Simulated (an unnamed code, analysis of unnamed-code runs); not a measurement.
**V_S (site 2) in SrAl2S4 (Cccm), charge +1**

One charge state (+1) of a vacancy in SrAl2S4 (Cccm), run in a cell of 56 host atoms with 1 S taken out.

Calculated with the unnamed code; plane-wave PAW DFT, PBEsol; relaxation and single points of a defect supercell at fixed charge in a uniform background.

## Step 1: Set-up

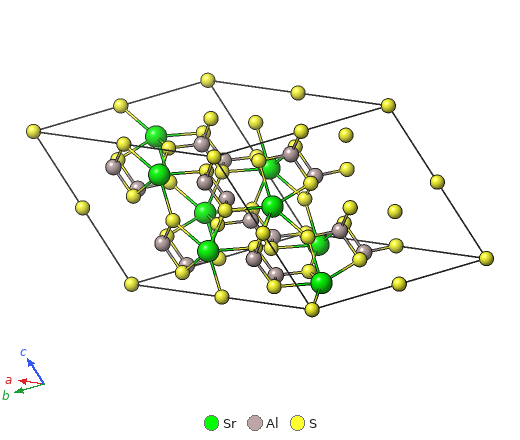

The starting structure, seen from a free direction (strontium green, aluminium light grey, sulfur yellow). Bonds to atoms that aren't drawn are left out. Some periodic images of atoms are drawn too.

The cell holds 55 atoms: 8 Sr, 16 Al and 31 S. Its edges and angles: a = 14.695 Å, b = 11.978 Å, c = 11.937 Å, α = 75.8°, β = 52.2°, γ = 52.0°. It derives from SrAl2S4 (space group Cccm). Nearest the centre at fractional (0.417, 0.417, 0.833): Al12 at 2.27 Å, Al14 at 2.27 Å, Sr6 at 3.11 Å, Sr8 at 3.11 Å, S48 at 3.44 Å, S52 at 3.45 Å, S49 at 3.45 Å, S30 at 3.75 Å. The cell carries charge +1.

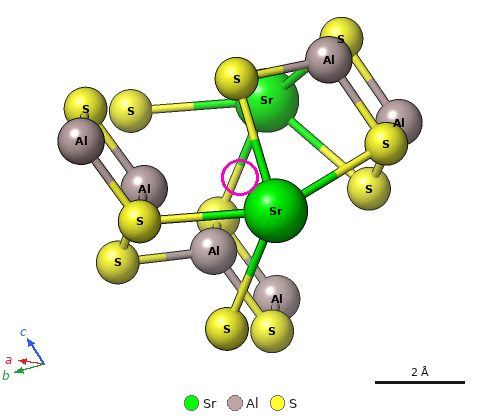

The atoms within 5 Å of the centre. A ring marks the centre wherever it is empty.

The host's dielectric constants go in as inputs: (5.15, 4.65, 4.64) for the electrons alone, (9.32, 8.46, 7.92) with the ions, from a response run on this crystal (DFPT, PBEsol) at that run's own cell.

The cell's shortest repeat is 11.8 Å.

Spin is on, and the cell's moment is fixed at 1 μB.

## Step 2: Relaxing the atoms, PBEsol

Each atom starts 0.08 Å or so off its site in a random direction: a symmetric start keeps its symmetry, and would miss off-centre moves and Jahn–Teller distortions. Forces are taken at the zone centre alone. The cell holds 1 electron fewer than the neutral one, with a uniform background that keeps it neutral on the whole. The electron count is odd, so at least one spin is unpaired; this run locks the moment at 1 μB.

qp1_M1.relax_smeared/input.yaml

```yaml
crystal:
  lattice:
    - [0.0, 10.36681709, 10.41477452]
    - [5.91708563, 0.0, 10.41477452]
    - [5.91708563, 10.36681709, 0.0]
  atoms:
    - { symbol: Sr, position: [0.375, 0.875, 0.125] }
    - { symbol: Sr, position: [0.375, 0.875, 0.625] }
    - { symbol: Sr, position: [0.875, 0.375, 0.125] }
    - { symbol: Sr, position: [0.875, 0.375, 0.625] }
    - { symbol: Sr, position: [0.125, 0.625, 0.375] }
    - { symbol: Sr, position: [0.125, 0.625, 0.875] }
    - { symbol: Sr, position: [0.625, 0.125, 0.375] }
    - { symbol: Sr, position: [0.625, 0.125, 0.875] }
    - { symbol: Al, position: [0.11860939, 0.88139061, 0.11981368] }
    - { symbol: Al, position: [0.11860939, 0.88139061, 0.61981368] }
    - { symbol: Al, position: [0.61860939, 0.38139061, 0.11981368] }
    - { symbol: Al, position: [0.61860939, 0.38139061, 0.61981368] }
    - { symbol: Al, position: [0.38139061, 0.61860939, 0.38018632] }
    - { symbol: Al, position: [0.38139061, 0.61860939, 0.88018632] }
    - { symbol: Al, position: [0.88139061, 0.11860939, 0.38018632] }
    - { symbol: Al, position: [0.88139061, 0.11860939, 0.88018632] }
    - { symbol: Al, position: [0.36981368, 0.13018632, 0.36860939] }
    - { symbol: Al, position: [0.36981368, 0.13018632, 0.86860939] }
    - { symbol: Al, position: [0.86981368, 0.63018632, 0.36860939] }
    - { symbol: Al, position: [0.86981368, 0.63018632, 0.86860939] }
    - { symbol: Al, position: [0.13018632, 0.36981368, 0.13139061] }
    - { symbol: Al, position: [0.13018632, 0.36981368, 0.63139061] }
    - { symbol: Al, position: [0.63018632, 0.86981368, 0.13139061] }
    - { symbol: Al, position: [0.63018632, 0.86981368, 0.63139061] }
    - { symbol: S, position: [0.32363615, 0.67636385, 0.09106717] }
    - { symbol: S, position: [0.32363615, 0.67636385, 0.59106717] }
    - { symbol: S, position: [0.82363615, 0.17636385, 0.09106717] }
    - { symbol: S, position: [0.82363615, 0.17636385, 0.59106717] }
    - { symbol: S, position: [0.17636385, 0.82363615, 0.40893283] }
    - { symbol: S, position: [0.17636385, 0.82363615, 0.90893283] }
    - { symbol: S, position: [0.67636385, 0.32363615, 0.40893283] }
    - { symbol: S, position: [0.67636385, 0.32363615, 0.90893283] }
    - { symbol: S, position: [0.34106717, 0.15893283, 0.07363615] }
    - { symbol: S, position: [0.34106717, 0.15893283, 0.57363615] }
    - { symbol: S, position: [0.84106717, 0.65893283, 0.07363615] }
    - { symbol: S, position: [0.84106717, 0.65893283, 0.57363615] }
    - { symbol: S, position: [0.15893283, 0.34106717, 0.42636385] }
    - { symbol: S, position: [0.15893283, 0.34106717, 0.92636385] }
    - { symbol: S, position: [0.65893283, 0.84106717, 0.42636385] }
    - { symbol: S, position: [0.65893283, 0.84106717, 0.92636385] }
    - { symbol: S, position: [0.41743096, 0.91743096, 0.33256904] }
    - { symbol: S, position: [0.41743096, 0.91743096, 0.83256904] }
    - { symbol: S, position: [0.91743096, 0.41743096, 0.33256904] }
    - { symbol: S, position: [0.91743096, 0.41743096, 0.83256904] }
    - { symbol: S, position: [0.08256904, 0.08256904, 0.16743096] }
    - { symbol: S, position: [0.08256904, 0.08256904, 0.66743096] }
    - { symbol: S, position: [0.58256904, 0.58256904, 0.16743096] }
    - { symbol: S, position: [0.58256904, 0.58256904, 0.66743096] }
    - { symbol: S, position: [0.08256904, 0.58256904, 0.16743096] }
    - { symbol: S, position: [0.08256904, 0.58256904, 0.66743096] }
    - { symbol: S, position: [0.58256904, 0.08256904, 0.16743096] }
    - { symbol: S, position: [0.58256904, 0.08256904, 0.66743096] }
    - { symbol: S, position: [0.41743096, 0.41743096, 0.33256904] }
    - { symbol: S, position: [0.41743096, 0.41743096, 0.83256904] }
    - { symbol: S, position: [0.91743096, 0.91743096, 0.33256904] }
    - { symbol: S, position: [0.91743096, 0.91743096, 0.83256904] }
  supercell: [1, 1, 1]
  defects: [{ vacancy: 53 }]
total_charge: 1
basis:
  ecutwfc: 700
  xc_grid: 2
hamiltonian:
  xc: pbesol
kpoints:
  mp_grid: { grid: [1, 1, 1] }
magnetization:
  spin_polarized: true
  initial_magnetization: 1
  spin_locking: { lock_magnetization: hard }
scf:
  occupations: { method: fermi_dirac, width: 0.01 }
  max_iter: 100
output:
  forces: true
  charged_corrections: { epsilon: [5.15, 4.65, 4.64], static_epsilon: [9.32, 8.46, 7.92] }
relax:
  f_tol: 0.01
  max_steps: 80
  random_displacement: { amplitude: 0.08, seed: 7 }
checkpoint:
  write: "../qp1_M1.relax_smeared.run"
  compress: false
  write_wavefunctions: true
  write_every: 100000
```

Run with:

```sh
dft run input.yaml --threads 4 --pin off --max-ram 7536MiB --backend cpu --events-out ev --progress --plain --runs-dir out
```

Numbers of over 12 decimals in the logs are rounded to 6 here.

Log:

```text
[... repeated set-up lines and file paths are left out, and long positions are rounded to six places ...]
Engine: dft, x86_64-unknown-linux-gnu
Pseudopotentials: kind: paw
Pseudopotential: Sr, paw, valence charge 10, recommended cutoff 420 eV (normal), Sr.paw
Pseudopotential: Al, paw, valence charge 3, recommended cutoff 420 eV (normal), Al.paw
Pseudopotential: S, paw, valence charge 6, recommended cutoff 420 eV (normal), S.paw
Functional definition: PBEsol
  exchange = pbesol_x
  correlation = pbesol_c
Crystal: 55 atoms, lattice volume = 1277.713 Å³
Basis set: ecut = 700 eV, 53781 PW (Γ), exchange–correlation on 256×216×216 points (8 copies of the dense FFT grid, shifted against one another)
Bands: 212, of which v1, the nominal top of the filled ones, is band 157 counted from 1 (156 counted from 0)
Symmetry: 1 space group operations
k-points: 1
Non-local potential: Sr, projectors of the file, l = 0: 3, l = 1: 2, l = 2: 2
Non-local potential: Al, projectors of the file, l = 0: 2, l = 1: 2, l = 2: 1
Non-local potential: S, projectors of the file, l = 0: 2, l = 1: 2, l = 2: 2
PAW form: soft (Blöchl's): semilocal exchange-correlation on the pseudo side does not see the compensation charge
PAW frozen core: Sr, regenerated for the run's functional, and the local potential with it (the file was generated under x = pbe(κ = 0.804, μ = 0.219515), c = pbe(β = 0.066725))
PAW frozen core: Al, regenerated for the run's functional, and the local potential with it (the file was generated under x = pbe(κ = 0.804, μ = 0.219515), c = pbe(β = 0.066725))
PAW frozen core: S, regenerated for the run's functional, and the local potential with it (the file was generated under x = pbe(κ = 0.804, μ = 0.219515), c = pbe(β = 0.066725))
PAW one-centre angular grid: Sr, 110 points (default); XC on 64 Gauss nodes
PAW one-centre angular grid: Al, 110 points (default); XC on 64 Gauss nodes
PAW one-centre angular grid: S, 110 points (default); XC on 64 Gauss nodes
Initial density: superposition of atomic densities (chi_scale 0.1, normalization cell, long waves kept (reshape's long-wave potential 0.10 eV rms))
Starting moments: Σ|m| = 1 μB on 55 of 55 sites
Initial wavefunctions: pseudopotential atomic-orbital guess
Functional: x = pbesol(κ = 0.804, μ = 0.123457), c = pbesol(β = 0.046)
SCF iter   1: F=—  HF=-63857.193572 eV  |F-HF|=—  |Δ(HF+E_count)|=         —  Δρ=1.93e-2 (↑1.87e-2 ↓1.93e-2)  dr2=3.21e1  dr2_m=4.31e-2  M=1.000 μB ∫|m|=1.015 μB  β_m=0.30  ethr=3.10e-3  ⟨swp⟩=9.0  Hψ=2502  notcnv=0  defer=4
preconditioner: auto → Resta (q_TF=auto, 2.158 Å⁻¹)  ε∞=4.2  [insulator: Δε(μ)=1.333 eV  Ē_g=9.152 eV  σ=0.010 eV  W_gap=1.00  n_scr=192 (ndim 8)  ℏωp=16.4 eV  f_vac=0.000  D(μ)=0.00/eV (n_scr^D=0)  ε∞_Penn≈4.2]
spin=Collinear: Resta preconditioning applied to the charge; magnetization (m = ρ↑ − ρ↓) channel mixes plain (no charge-response kernel on spin).
SCF iter   2: F=—  HF=-63851.156240 eV  |F-HF|=—  |Δ(HF+E_count)|=    6.04e0  Δρ=1.38e-2 (↑1.33e-2 ↓1.38e-2)  dr2=1.66e1  dr2_m=2.56e-2  M=1.000 μB ∫|m|=1.017 μB  β_m=0.65  ethr=3.10e-3  ⟨swp⟩=4.0  Hψ=800  notcnv=0  defer=100
SCF iter   3: F=—  HF=-63844.979286 eV  |F-HF|=—  |Δ(HF+E_count)|=    6.18e0  Δρ=2.27e-3 (↑2.27e-3 ↓2.27e-3)  dr2=3.24e-1  dr2_m=3.06e-4  M=1.000 μB ∫|m|=1.051 μB  β_m=0.82  ethr=3.10e-3  ⟨swp⟩=5.0  Hψ=916  notcnv=0  defer=99
SCF iter   4: F=—  HF=-63845.017709 eV  |F-HF|=—  |Δ(HF+E_count)|=   3.84e-2  Δρ=4.72e-4 (↑4.72e-4 ↓4.52e-4)  dr2=2.12e-2  dr2_m=2.19e-5  M=1.000 μB ∫|m|=1.060 μB  β_m=0.91  ethr=1.03e-4  ⟨swp⟩=4.5  Hψ=687  notcnv=0  defer=96
SCF iter   5: F=—  HF=-63845.034920 eV  |F-HF|=—  |Δ(HF+E_count)|=   1.72e-2  Δρ=1.62e-4 (↑1.59e-4 ↓1.62e-4)  dr2=3.66e-3  dr2_m=2.09e-6  M=1.000 μB ∫|m|=1.056 μB  β_m=0.96  ethr=6.79e-6  ⟨swp⟩=4.0  Hψ=555  notcnv=0  defer=96
SCF iter   6: F=—  HF=-63845.040441 eV  |F-HF|=—  |Δ(HF+E_count)|=   5.52e-3  Δρ=7.38e-5 (↑7.22e-5 ↓7.38e-5)  dr2=7.61e-4  dr2_m=3.70e-7  M=1.000 μB ∫|m|=1.056 μB  β_m=0.97  ethr=1.17e-6  ⟨swp⟩=4.0  Hψ=561  notcnv=0  defer=96
SCF iter   7: F=—  HF=-63845.041499 eV  |F-HF|=—  |Δ(HF+E_count)|=   1.06e-3  Δρ=2.24e-5 (↑2.20e-5 ↓2.24e-5)  dr2=5.51e-5  dr2_m=8.26e-8  M=1.000 μB ∫|m|=1.056 μB  β_m=0.99  ethr=2.43e-7  ⟨swp⟩=3.0  Hψ=740  notcnv=0  defer=96
SCF iter   8: F=—  HF=-63845.041613 eV  |F-HF|=—  |Δ(HF+E_count)|=   1.14e-4  Δρ=7.55e-6 (↑7.48e-6 ↓7.55e-6)  dr2=6.02e-6  dr2_m=2.98e-9  M=1.000 μB ∫|m|=1.055 μB  β_m=0.97  ethr=1.76e-8  ⟨swp⟩=2.0  Hψ=636  notcnv=0  defer=96
SCF iter   9: F=-63845.041620 eV  HF=-63845.041620 eV  |F-HF|=1.82e-7  |Δ(HF+E_count)|=   7.11e-6  Δρ=2.12e-6 (↑2.06e-6 ↓2.12e-6)  dr2=4.53e-7  dr2_m=5.78e-10  M=1.000 μB ∫|m|=1.055 μB  ethr=7.99e-10  ⟨swp⟩=4.0  Hψ=1299  notcnv=0
SCF 1 converged in 9 iterations: F = -63845.041620 eV  dr2 = 4.53e-7
  greatest PAW one-centre occupation: 0.986 electrons in one spin orbital (limit 2), on the Sr atom at site 5 (counted from 0), in its partial waves of l = 0
relax step   1: F+E_penalty+E_count = -63845.04162036 eV  Δ(F+E_penalty+E_count) = +0.000e0 eV  max|allowed force component| = 1.634e0 eV/Å  Δτ_max = 0.0000 Å  (9 SCF iters, dr2 threshold 2.50e-6 eV, accepted)
[... the SCF cycles and remarks between the steps are left out from here to the last step ...]
relax step   2: F+E_penalty+E_count = -63846.42321679 eV  Δ(F+E_penalty+E_count) = -1.382e0 eV  max|allowed force component| = 9.649e-1 eV/Å  Δτ_max = 0.1987 Å  (6 SCF iters, dr2 threshold 1.00e-4 eV, accepted)
relax step   3: F+E_penalty+E_count = -63846.67201684 eV  Δ(F+E_penalty+E_count) = -2.488e-1 eV  max|allowed force component| = 1.714e-1 eV/Å  Δτ_max = 0.1252 Å  (6 SCF iters, dr2 threshold 5.82e-5 eV, accepted)
relax step   4: F+E_penalty+E_count = -63846.69105206 eV  Δ(F+E_penalty+E_count) = -1.904e-2 eV  max|allowed force component| = 6.335e-2 eV/Å  Δτ_max = 0.0444 Å  (6 SCF iters, dr2 threshold 1.84e-6 eV, accepted)
relax step   5: F+E_penalty+E_count = -63846.69242581 eV  Δ(F+E_penalty+E_count) = -1.374e-3 eV  max|allowed force component| = 1.049e-2 eV/Å  Δτ_max = 0.0198 Å  (6 SCF iters, dr2 threshold 2.51e-7 eV, accepted)
SCF iter   1: F=—  HF=-63846.692574 eV  |F-HF|=—  |Δ(HF+E_count)|=         —  Δρ=5.33e-5 (↑5.17e-5 ↓5.33e-5)  dr2=1.31e-4  dr2_m=6.13e-7  M=1.000 μB ∫|m|=1.051 μB  β_m=0.30  ethr=4.50e-7  ⟨swp⟩=5.5  Hψ=1046  notcnv=0  defer=97
SCF iter   2: F=—  HF=-63846.692521 eV  |F-HF|=—  |Δ(HF+E_count)|=   5.35e-5  Δρ=3.87e-5 (↑3.73e-5 ↓3.87e-5)  dr2=6.55e-5  dr2_m=3.51e-7  M=1.000 μB ∫|m|=1.051 μB  β_m=0.65  ethr=4.18e-8  ⟨swp⟩=1.0  Hψ=488  notcnv=0  defer=97
SCF iter   3: F=—  HF=-63846.692548 eV  |F-HF|=—  |Δ(HF+E_count)|=   2.73e-5  Δρ=4.75e-6 (↑4.46e-6 ↓4.75e-6)  dr2=9.35e-7  dr2_m=1.59e-8  M=1.000 μB ∫|m|=1.051 μB  β_m=0.72  ethr=2.09e-8  ⟨swp⟩=2.0  Hψ=622  notcnv=0  defer=97
iter 4 did not close the SCF: its close was put off for a magnetic moment that had not settled (scf_convergence_deferred on its scf_iter line)
SCF iter   4: F=-63846.692548 eV  HF=-63846.692548 eV  |F-HF|=2.21e-8  |Δ(HF+E_count)|=   1.22e-7  Δρ=1.20e-6 (↑1.18e-6 ↓1.20e-6)  dr2=8.17e-8  dr2_m=2.33e-9  M=1.000 μB ∫|m|=1.051 μB  β_m=0.78  ethr=3.19e-11  ⟨swp⟩=5.0  Hψ=1486  notcnv=0
SCF iter   5: F=-63846.692548 eV  HF=-63846.692548 eV  |F-HF|=4.74e-9  |Δ(HF+E_count)|=   3.58e-8  Δρ=3.90e-7 (↑3.65e-7 ↓3.90e-7)  dr2=9.66e-9  dr2_m=2.52e-10  M=1.000 μB ∫|m|=1.051 μB  ethr=2.61e-11  ⟨swp⟩=2.0  Hψ=1170  notcnv=0
SCF 6 converged in 5 iterations: F = -63846.692548 eV  dr2 = 9.66e-9
relax step   6: F+E_penalty+E_count = -63846.69254798 eV  Δ(F+E_penalty+E_count) = -1.222e-4 eV  max|allowed force component| = 1.699e-3 eV/Å  Δτ_max = 0.0046 Å  (5 SCF iters, accepted)
NSCF: frozen V_eff on 1 k-points
the band table was solved once a step of the walk had ended and its energy, with any forces and stress, was formed, with the checks that follow a solve (2164 applications of the Hamiltonian). They found nothing against the state; [...]
SCF converged after 5 iterations
Magnetization: 1.0000 μB (157.0000 up, 156.0000 down)
Absolute magnetization: 1.0538 μB (∫|ρ↑−ρ↓|, with the PAW one-centre terms)
Spin contamination: 0.0031 ħ² per cell (⟨S²⟩ above its minimum at these occupations)
Per-site moments (μB) at R_I (Å): [(0.000945638, 1.258041), (0.000528488, 1.251103), (0.000946275, 1.257936), [... 52 left out ...]
Free energy (F): -63846.692548 eV
Harris-Foulkes:  -63846.692548 eV  (|F-HF|=4.74e-9)
Internal energy: -63846.692548 eV  (E = F + TS)
E sigma→0 (E₀):  -63846.692548 eV
Fermi energy:    5.548391 (↑ 6.303803, ↓ 5.169063) eV
--- Per-component energies (eV) ---
  E_band       = -1023.477817
  E_kinetic    = 5661.371431
  E_local      = -10517.519326  (includes V_loc(G=0)·N_el)
  E_nonlocal   = 2671.745213
  E_hartree    = 3094.121790
  E_xc         = -4993.862863
  E_vxc        = -4480.754156  (∫ρ·V_xc dr)
  E_paw        = -46542.472794  (= ΣΔE_a)
  E_vpaw       = -546.563776  (= ΣTr[D̂ρ^β])
  E_aug_tail   = 0.000007  (compensation charges beyond the density's cutoff)
  E_ewald      = -13223.377438
  E_core_change = 3.301432  (= ΣΔE_core)
  E_smearing   = -0.000000  (= −TS)
  E_closure    = -0.000000  (closes the sum)
  E_deformation_potential = 12.107046  (in the stress; not in F)
  Σ components = -63846.692548   (vs F -63846.692548, Δ=0.00e0)
--- Forces (eV/Å), atoms counted from 1 ---
  atom   1  Sr    -0.00031551    -0.00010524    -0.00004609
  atom   2  Sr     0.00022063     0.00045833     0.00024892
  [... 3 atoms left out ...]
  atom   6  Sr    -0.00020259    -0.00015439    -0.00027325
  [... 1 atom left out ...]
  atom   8  Sr     0.00014674     0.00155645    -0.00036416
  [... 3 atoms left out ...]
  atom  12  Al    -0.00011757    -0.00007772     0.00135429
  [... 1 atom left out ...]
  atom  14  Al    -0.00059847     0.00009517     0.00049931
  [... 3 atoms left out ...]
  atom  18  Al    -0.00008276    -0.00028528    -0.00169967
  [... 9 atoms left out ...]
  atom  28  S     -0.00000026     0.00030051     0.00061411
  [... 1 atom left out ...]
  atom  30  S      0.00069100    -0.00008647     0.00042473
  [... 17 atoms left out ...]
  atom  48  S      0.00005604    -0.00064811    -0.00029885
  atom  49  S      0.00027416     0.00029138     0.00010100
  [... 2 atoms left out ...]
  atom  52  S     -0.00043612    -0.00001841     0.00021975
  [... 3 atoms left out ...]
  max |Σ_I F_I| component: 1.66e-5 eV/Å
--- Charged-cell corrections in eV (Makov–Payne, q = +1.000 e, ε = [9.320, 8.460, 7.920]) ---
  F (periodic)     = -63846.692548  (uncorrected; the corrections below are reported, never added to it)
  E_corr1          = +0.223219  (monopole, q²α_M/2ε̄L, of the cell on which ε is isotropic)
  F Makov-Payne    = -63846.469329  (F + E_corr1; no measured alignment; for a localised charge, not one spread in a band: unchecked)
  no potential alignment in this run, which stands beside a crystal: run the host's input off dft write-host-input, and read the two finished runs by dft place-levels (neither reads a slab, a wire or a sheet, whose cell leaves a vacuum)
--- Band table (eV) ---
  k-point 0 ↑: bands = ["-29.3114", "-29.3113", "-29.1759", "-29.1755", [... 204 left out ...] "10.4762", "10.4943", "10.5232", "10.5460"]
  k-point 0 ↓: bands = ["-29.3093", "-29.3091", "-29.1757", "-29.1753", [... 204 left out ...] "10.4837", "10.5064", "10.5365", "10.5497"]
--- Relaxed structure (6 steps of the walk, 6 accepted, 0 SCFs on fresh bases) ---
  F+E_penalty+E_count = -63846.69254798 eV   max|allowed force component| = 1.699e-3 eV/Å
  atoms:
    - { symbol: Sr, position: [0.372515, 0.877322, 0.127171] }
    - { symbol: Sr, position: [0.371633, 0.881105, 0.623118] }
    [... 3 atoms left out ...]
    - { symbol: Sr, position: [0.108222, 0.636375, 0.882412] }
    [... 1 atom left out ...]
    - { symbol: Sr, position: [0.634278, 0.110347, 0.873242] }
    [... 3 atoms left out ...]
    - { symbol: Al, position: [0.624057, 0.389801, 0.611918] }
    [... 1 atom left out ...]
    - { symbol: Al, position: [0.387718, 0.626197, 0.874502] }
    [... 3 atoms left out ...]
    - { symbol: Al, position: [0.368999, 0.131765, 0.868544] }
    [... 9 atoms left out ...]
    - { symbol: S, position: [0.815410, 0.181663, 0.595936] }
    [... 1 atom left out ...]
    - { symbol: S, position: [0.179595, 0.817500, 0.907236] }
    [... 17 atoms left out ...]
    - { symbol: S, position: [0.586660, 0.588716, 0.662453] }
    - { symbol: S, position: [0.084638, 0.583102, 0.164311] }
    [... 2 atoms left out ...]
    - { symbol: S, position: [0.581004, 0.086750, 0.668213] }
    [... 3 atoms left out ...]
```

Run time: 50 s. Hardware: 4 threads of AMD EPYC 9R45, shared host; peak memory 3.9 GiB; 3.2 min of CPU time.

Step by step:

```csv
step,energy less that of the first step (eV),largest force component (eV/Å)
1,0.0000,1.6340
2,-1.3816,0.9649
3,-1.6304,0.1714
4,-1.6494,0.0634
5,-1.6508,0.0105
6,-1.6509,0.0017
```

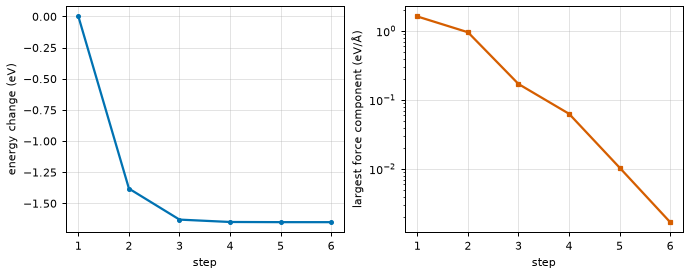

Energy and largest force along the relaxation.

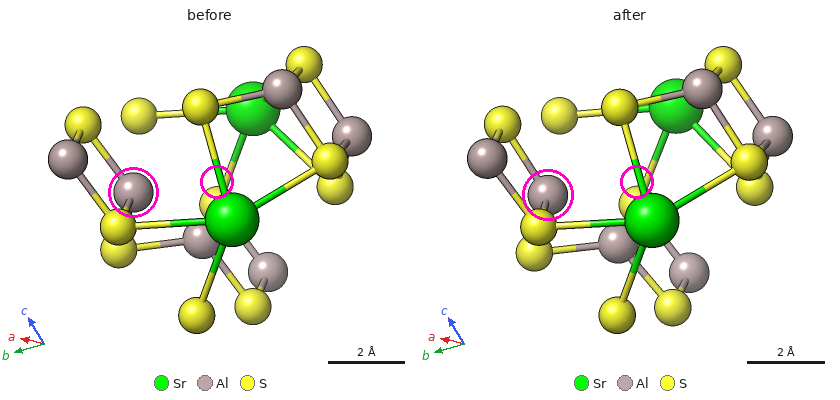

Before and after: the atoms that start within 5 Å of the centre. Al14, which moves most, is ringed if it is among them. A ring with no atom in it marks the empty centre.

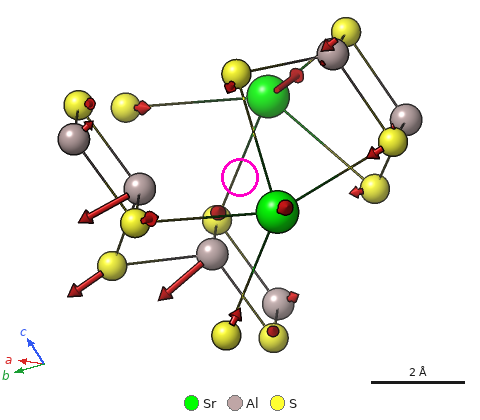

Displacements in the relaxation from the typed sites near the centre, exaggerated, the mean shift taken out; the longest in the cell stands for 0.15 Å. A ring marks the centre wherever it is empty.

The atoms that moved most (Å, from the sites as typed, ahead of the random displacement, the mean shift of all atoms taken out):

```csv
atom,dx,dy,dz,length
Al14,0.004,0.016,0.148,0.149
Al12,-0.004,-0.016,0.147,0.148
Sr6,0.104,-0.088,-0.053,0.146
Sr8,-0.104,0.087,-0.053,0.146
S48,0.000,0.000,0.110,0.110
S30,-0.053,0.025,-0.027,0.065
S28,0.053,-0.025,-0.027,0.065
Sr2,0.018,-0.045,0.032,0.058
```

The largest force component ends at 0.0017 eV/Å, within the tolerance of 0.01 eV/Å. The energy fell by 1.65 eV, counted from the randomly displaced start.

Neighbours of the ideal centre at the end:

```csv
atom,distance (Å)
Al12,2.378
Al14,2.386
Sr8,3.240
Sr6,3.262
S52,3.407
S49,3.419
S48,3.546
S28,3.669
S30,3.689
```

(Continued in part 2 of 2.)

[Logs are printed without paths, hosts, clocks, repeated set-up lines and the standing remarks that a program may print on its own settings, such as how far it seeks lower states.]

[Hosts, paths, dates, database ids (printed as entryN), source tags and the programs' standing remarks are cut or masked in the printed files.]

[A defect's name tells the site on which it was built; relaxed atoms can leave that site.]

[For some hosts the program warned that the k-mesh of the response run may be too coarse for force constants and the static dielectric constant; such warnings are not shown here.]
